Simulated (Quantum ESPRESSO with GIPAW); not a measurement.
# Reading a static ⁷⁷Se powder pattern: H₂SeO₃

H₂SeO₃, orthorhombic, space group P2₁2₁2₁ (No. 19). Shieldings were computed by the GIPAW method with PBEsol in Quantum ESPRESSO, after the atoms had been relaxed in the given cell. The plot shows what the Se site would give in a powder that doesn't spin, from the shielding tensor alone; couplings to other nuclei are left out, and 3.6 ppm of broadening is added. No reference line is used, so all values count from the isotropic shift.

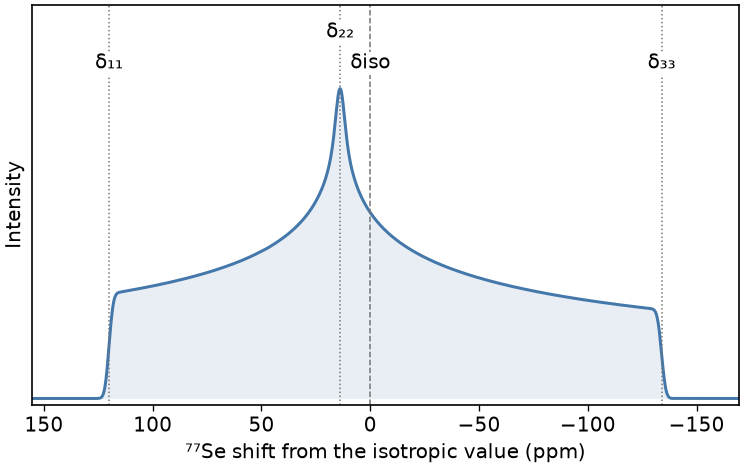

## Exercises

1. At which shifts do the tensor's principal values lie?
2. Where would the line stand under fast magic-angle spinning?
3. How large is the span?

## Answers

1. 120.1, 13.9 and −133.9 ppm: the two ends and the peak between them.
2. At zero, their mean.
3. 254.0 ppm.

Each Se atom has three O at 1.69 to 1.77 Å.

Measured cost of this study's runs, whether or not they are used above (PBEsol, H2SeO3, 24 atoms, k-mesh 4×3×2, cutoff 65 Ry), all on 4 MPI ranks of Arm Neoverse V1, shared host:

| program | run | wall time |
| --- | --- | --- |
| Quantum ESPRESSO's pw.x | SCF | 5.3 min |
| Quantum ESPRESSO's gipaw.x | NMR shieldings | 26 min |

Each time is that of one step. Some steps read the files of earlier runs, which need not all be listed here.

[This study's Quantum ESPRESSO runs used a patched development version (8.0dev).]
